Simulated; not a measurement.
# CH4 (singlet): wave-function methods side by side at distance C1–H3 = 0.972 Å, 6-31G

Aim: climb from Hartree-Fock through coupled cluster and multireference methods for CH4 (singlet) at one geometry and basis, and see what each rung misses.

The runs use an electronic-structure code, Gaussian basis; 6-31G, core rule «outside noble gas», up to 1 orbitals frozen.

The runs, in order: UHF; CCSD(T) on RHF; BCCD(T) on RHF; CISD; CCSDT(Q) on RHF; CISDTQ; CCSDTQ on RHF; CASSCF and MRCISD+Q, 2 electrons in 2 orbitals; CASSCF and NEVPT2, 2 electrons in 2 orbitals; CASSCF and MRCISD+Q, 8 electrons in 8 orbitals; CASSCF and MRCISD+Q(relaxed), 8 electrons in 8 orbitals; CASSCF and NEVPT2, 8 electrons in 8 orbitals; Full CI.

18 further runs of the same task are left out: 13 that didn't finish, 5 set aside as unsound or not needed.

**1. The system**

The geometry derives from a PBE0/def2-TZVP stationary point (not a proven minimum). One bond is set to the value named and the two fragments are kept rigid.

5 atoms, charge 0, spin multiplicity 1.

Atoms are counted from 1 here; the program's logs count them from 0.

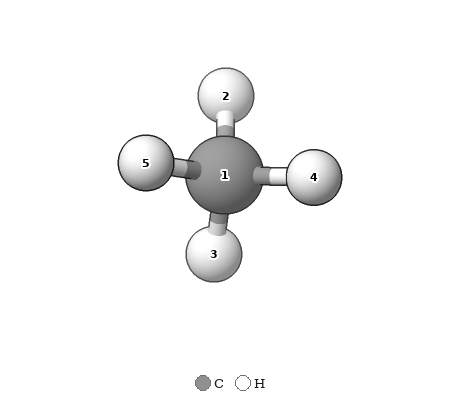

The structure; carbon grey, hydrogen white; atoms are numbered from 1 in the order of the file.

In the tables R marks a restricted determinant and U an unrestricted one; 'valence' is the active space of 8 electrons in 8 orbitals; 'pair' is the active space of 2 electrons in 2 orbitals; energies count from the table's Hartree-Fock row.

**2. UHF**

in.yaml reads:

```yaml
crystal:
  periodic: [false, false, false]
  atoms:
    - {symbol: C, position_ang: [-0.004283, -0.004251, 0.004266]}
    - {symbol: H, position_ang: [0.623753, 0.625760, 0.633488]}
    - {symbol: H, position_ang: [-0.567689, -0.563331, 0.565324]}
    - {symbol: H, position_ang: [-0.630878, 0.623915, -0.628231]}
    - {symbol: H, position_ang: [0.625855, -0.635694, -0.621409]}
basis:
  gaussian: {orbitals: 6-31G}
magnetization: {spin_polarized: true, initial_magnetization: 0}
hamiltonian: {xc: hf}
output: {orbitals: {seedname: orbitals}}
```

The run is started by

```bash
dft run in.yaml --threads 1 --pin off --events-out ev --progress --plain --max-ram 2393MiB
```

What it wrote:

```text
Functional definition: HF
  name "HF"
  cite "Fock, Z. Phys. 61, 126 (1930) doi:10.1007/BF01340294"
  parent pbe
  exchange = exact_x
  correlation = 0
255 factors; integrals over basis functions are off by at most 2.2e-4 eV
mean field evaluation 1: about -1092.3558 eV, gradient 1.2e1 eV
mean field evaluation 2: about -1092.3508 eV, gradient 1.2e1 eV
mean field evaluation 4: about -1093.0835 eV, gradient 7.6e-1 eV
mean field evaluation 8: about -1093.0873 eV, gradient 2.4e-5 eV
mean field -1093.08727333 eV, -40.1702163737 hartree, gradient 2.3e-5 eV, S^2 0.000000; 0 other end points of the search recorded, 0 dependent functions left out
reference -1093.08727333 eV, -40.1702163737 hartree; 5, 5 occupied and 12, 12 virtual orbitals, 255 factors
Total energy: -1093.08727333 eV, -40.1702163737 hartree
```

Run time: 0.09 s. Hardware: 1 thread of Arm Neoverse V1, shared host.

From the report: ⟨S²⟩ of the determinant 0.000 (pure singlet: 0.00).

The unrestricted search falls back on the restricted solution.

**3. CCSD(T) on RHF**

in.yaml: that of step 2 with these lines changed.

```diff
@@ -10,4 +10,3 @@
   gaussian: {orbitals: 6-31G}
-magnetization: {spin_polarized: true, initial_magnetization: 0}
-hamiltonian: {xc: hf}
-output: {orbitals: {seedname: orbitals}}
+magnetization: {spin_polarized: false}
+correlation: {method: ccsd_t, electrons: outside_noble_gas}
```

Launched as before.

What it wrote, shortened:

```text
Functional definition: HF
  name "HF"
  cite "Fock, Z. Phys. 61, 126 (1930) doi:10.1007/BF01340294"
  parent pbe
[...]
255 factors; integrals over basis functions are off by at most 2.2e-4 eV
[...]
mean field -1093.08727333 eV, -40.1702163737 hartree, gradient 2.7e-6 eV, S^2 0.000000; 1 other end points of the search recorded, 0 dependent functions left out
1 core orbitals not correlated: weight in the atoms' cores, before any rotation towards them, 1.000 or more for the frozen orbitals, at most 0.000 for the correlated occupied ones
reference -1093.08727333 eV, -40.1702163737 hartree; 4, 4 occupied and 12, 12 virtual orbitals, 255 factors
second order -2.62479848 eV of doubles, -0.00000000 eV of singles
cycle   1  -2.98066368 eV  change   -3.6e-1 eV  update   3.8e-2
[...]
cycle   7  -3.12971100 eV  change   -4.4e-7 eV  update   3.3e-6
perturbative correction -0.04060119 eV, -0.0014920662 hartree
Total energy: -1096.25758552 eV, -40.2867231978 hartree
```

Run time: 0.15 s. Hardware: 1 thread of Arm Neoverse V1, shared host.

From the report: correlation -3.1703 eV; T1 0.004; largest double amplitude 0.05.

**4. BCCD(T) on RHF**

in.yaml: that of step 3 with these lines changed.

```diff
@@ -11,2 +11,2 @@
 magnetization: {spin_polarized: false}
-correlation: {method: ccsd_t, electrons: outside_noble_gas}
+correlation: {method: bccd_t, electrons: outside_noble_gas}
```

Launched as before.

What it wrote, shortened:

```text
Functional definition: HF
  name "HF"
  cite "Fock, Z. Phys. 61, 126 (1930) doi:10.1007/BF01340294"
  parent pbe
[...]
255 factors; integrals over basis functions are off by at most 2.2e-4 eV
[...]
mean field -1093.08727333 eV, -40.1702163737 hartree, gradient 2.7e-6 eV, S^2 0.000000; 1 other end points of the search recorded, 0 dependent functions left out
1 core orbitals not correlated: weight in the atoms' cores, before any rotation towards them, 1.000 or more for the frozen orbitals, at most 0.000 for the correlated occupied ones
reference -1093.08727333 eV, -40.1702163737 hartree; 4, 4 occupied and 12, 12 virtual orbitals, 255 factors
second order -2.62479848 eV of doubles, -0.00000000 eV of singles
cycle   1  -2.98119311 eV  change   -3.6e-1 eV  update   3.8e-2
[...]
cycle   7  -3.12835321 eV  change   -5.2e-6 eV  update   5.0e-6
perturbative correction -0.04195972 eV, -0.0015419913 hartree
Total energy: -1096.25758626 eV, -40.2867232251 hartree
```

It took 0.21 s on 1 thread of Arm Neoverse V1, shared host.

From the report: correlation -3.1703 eV; largest double amplitude 0.05.

**5. CISD**

in.yaml: that of step 4 with these lines changed.

```diff
@@ -10,3 +10,2 @@
   gaussian: {orbitals: 6-31G}
-magnetization: {spin_polarized: false}
-correlation: {method: bccd_t, electrons: outside_noble_gas}
+correlation: {active_space: {ras: {orbitals: [4, 0, 12], electrons: 8, max_holes: 2, max_particles: 2}, fixed_orbitals: true}}
```

Launched as before.

What it wrote:

```text
Functional definition: HF
  name "HF"
  cite "Fock, Z. Phys. 61, 126 (1930) doi:10.1007/BF01340294"
  parent pbe
  exchange = exact_x
  correlation = 0
255 factors; integrals over basis functions are off by at most 2.2e-4 eV
mean field evaluation 1: about -1092.3558 eV, gradient 1.7e1 eV
mean field evaluation 2: about -1092.3508 eV, gradient 1.7e1 eV
mean field evaluation 4: about -1093.0835 eV, gradient 1.1e0 eV
mean field evaluation 8: about -1093.0873 eV, gradient 2.1e-7 eV
mean field -1093.08727333 eV, -40.1702163737 hartree, gradient 2.7e-6 eV, S^2 0.000000; 0 other end points of the search recorded, 0 dependent functions left out
reference -1093.08727333 eV, -40.1702163737 hartree; 5, 5 occupied and 12, 12 virtual orbitals, 255 factors
state -1096.10135380 eV, -40.2809817879 hartree
Total energy: -1096.10135380 eV, -40.2809817879 hartree
```

Run time: 0.36 s. Hardware: 1 thread of Arm Neoverse V1, shared host.

From the report: 1,681 determinants.

**6. CCSDT(Q) on RHF**

in.yaml: that of step 5 with these lines changed.

```diff
@@ -10,2 +10,3 @@
   gaussian: {orbitals: 6-31G}
-correlation: {active_space: {ras: {orbitals: [4, 0, 12], electrons: 8, max_holes: 2, max_particles: 2}, fixed_orbitals: true}}
+magnetization: {spin_polarized: false}
+correlation: {method: ccsdt_q, electrons: outside_noble_gas}
```

The command is unchanged.

What it wrote, shortened:

```text
Functional definition: HF
  name "HF"
  cite "Fock, Z. Phys. 61, 126 (1930) doi:10.1007/BF01340294"
  parent pbe
[...]
395 factors; integrals over basis functions are off by at most 3.5e-8 eV
[...]
mean field -1093.08730319 eV, -40.1702174709 hartree, gradient 2.8e-6 eV, S^2 0.000000; 1 other end points of the search recorded, 0 dependent functions left out
1 core orbitals not correlated: weight in the atoms' cores, before any rotation towards them, 1.000 or more for the frozen orbitals, at most 0.000 for the correlated occupied ones
reference -1093.08730319 eV, -40.1702174709 hartree; 4, 4 occupied and 12, 12 virtual orbitals, 395 factors
second order -2.62485225 eV of doubles, -0.00000000 eV of singles
cycle   1  -2.98068557 eV  change   -3.6e-1 eV  update   4.1e-2
[...]
cycle  10  -3.17578559 eV  change   -1.0e-7 eV  update   1.0e-7
perturbative correction -0.00223892 eV, -0.0000822787 hartree
Total energy: -1096.26532769 eV, -40.2870077173 hartree
```

Run time: 0.45 s. Hardware: 1 thread of Arm Neoverse V1, shared host.

From the report: correlation -3.1780 eV; T1 0.003; largest double amplitude 0.05.

**7. CISDTQ**

in.yaml: that of step 6 with these lines changed.

```diff
@@ -10,3 +10,2 @@
   gaussian: {orbitals: 6-31G}
-magnetization: {spin_polarized: false}
-correlation: {method: ccsdt_q, electrons: outside_noble_gas}
+correlation: {active_space: {ras: {orbitals: [4, 0, 12], electrons: 8, max_holes: 4, max_particles: 4}, fixed_orbitals: true}}
```

Same command.

What it wrote:

```text
Functional definition: HF
  name "HF"
  cite "Fock, Z. Phys. 61, 126 (1930) doi:10.1007/BF01340294"
  parent pbe
  exchange = exact_x
  correlation = 0
255 factors; integrals over basis functions are off by at most 2.2e-4 eV
mean field evaluation 1: about -1092.3558 eV, gradient 1.7e1 eV
mean field evaluation 2: about -1092.3508 eV, gradient 1.7e1 eV
mean field evaluation 4: about -1093.0835 eV, gradient 1.1e0 eV
mean field evaluation 8: about -1093.0873 eV, gradient 2.1e-7 eV
mean field -1093.08727333 eV, -40.1702163737 hartree, gradient 2.7e-6 eV, S^2 0.000000; 0 other end points of the search recorded, 0 dependent functions left out
reference -1093.08727333 eV, -40.1702163737 hartree; 5, 5 occupied and 12, 12 virtual orbitals, 255 factors
state -1096.26077776 eV, -40.2868405105 hartree
Total energy: -1096.26077776 eV, -40.2868405105 hartree
```

Wall time 0.69 s (1 thread of Arm Neoverse V1, shared host).

From the report: 142,687 determinants.

**8. CCSDTQ on RHF**

in.yaml: that of step 7 with these lines changed.

```diff
@@ -10,2 +10,3 @@
   gaussian: {orbitals: 6-31G}
-correlation: {active_space: {ras: {orbitals: [4, 0, 12], electrons: 8, max_holes: 4, max_particles: 4}, fixed_orbitals: true}}
+magnetization: {spin_polarized: false}
+correlation: {method: ccsdtq, electrons: outside_noble_gas}
```

The command is unchanged.

What it wrote, shortened:

```text
Functional definition: HF
  name "HF"
  cite "Fock, Z. Phys. 61, 126 (1930) doi:10.1007/BF01340294"
  parent pbe
[...]
395 factors; integrals over basis functions are off by at most 3.5e-8 eV
[...]
mean field -1093.08730319 eV, -40.1702174709 hartree, gradient 2.8e-6 eV, S^2 0.000000; 1 other end points of the search recorded, 0 dependent functions left out
1 core orbitals not correlated: weight in the atoms' cores, before any rotation towards them, 1.000 or more for the frozen orbitals, at most 0.000 for the correlated occupied ones
reference -1093.08730319 eV, -40.1702174709 hartree; 4, 4 occupied and 12, 12 virtual orbitals, 395 factors
second order -2.62485225 eV of doubles, -0.00000000 eV of singles
cycle   1  -2.98068554 eV  change   -3.6e-1 eV  update   4.1e-2
[...]
cycle  10  -3.17790137 eV  change   -6.0e-8 eV  update   1.4e-7
Total energy: -1096.26520456 eV, -40.2870031923 hartree
```

Run time: 2.2 s. Hardware: 1 thread of Arm Neoverse V1, shared host.

From the report: correlation -3.1779 eV; T1 0.003; largest double amplitude 0.05.

**9. CASSCF and MRCISD+Q, 2 electrons in 2 orbitals**

in.yaml: that of step 8 with these lines changed.

```diff
@@ -10,3 +10,2 @@
   gaussian: {orbitals: 6-31G}
-magnetization: {spin_polarized: false}
-correlation: {method: ccsdtq, electrons: outside_noble_gas}
+correlation: {method: fic_mrcisd_q, electrons: outside_noble_gas, active_space: {window: {electrons: 2, orbitals: 2}}}
```

The command is unchanged.

What it wrote, shortened:

```text
Functional definition: HF
  name "HF"
  cite "Fock, Z. Phys. 61, 126 (1930) doi:10.1007/BF01340294"
  parent pbe
[...]
255 factors; integrals over basis functions are off by at most 2.2e-4 eV
[...]
mean field -1093.08727333 eV, -40.1702163737 hartree, gradient 2.7e-6 eV, S^2 0.000000; 0 other end points of the search recorded, 0 dependent functions left out
reference -1093.08727333 eV, -40.1702163737 hartree; 5, 5 occupied and 12, 12 virtual orbitals, 255 factors
state -1093.51722373 eV, -40.1860167596 hartree
contracted CI cycle   1: correlation 0.00000000 eV, 0.0000000000 hartree, residual 1.34e1 eV
contracted CI cycle   2: correlation -2.51899087 eV, -0.0925712070 hartree, residual 2.50e0 eV
contracted CI cycle   3: correlation -2.61626695 eV, -0.0961460372 hartree, residual 5.99e-1 eV
contracted CI cycle   4: correlation -2.62246175 eV, -0.0963736918 hartree, residual 1.33e-1 eV
contracted CI cycle   5: correlation -2.62276070 eV, -0.0963846778 hartree, residual 3.17e-2 eV
contracted CI cycle   6: correlation -2.62277726 eV, -0.0963852866 hartree, residual 1.00e-2 eV
contracted CI cycle   7: correlation -2.62277880 eV, -0.0963853432 hartree, residual 2.42e-3 eV
contracted CI cycle   8: correlation -2.62277890 eV, -0.0963853467 hartree, residual 5.22e-4 eV
state -1093.51722373 eV, -40.1860167596 hartree; corrected -1096.25120003 eV, -40.2864885355 hartree
Total energy: -1096.25120003 eV, -40.2864885355 hartree
```

It took 0.27 s on 1 thread of Arm Neoverse V1, shared host.

From the report: 4 determinants; active occupations 1.98, 0.02.

(Part 1 of 2 ends here.)
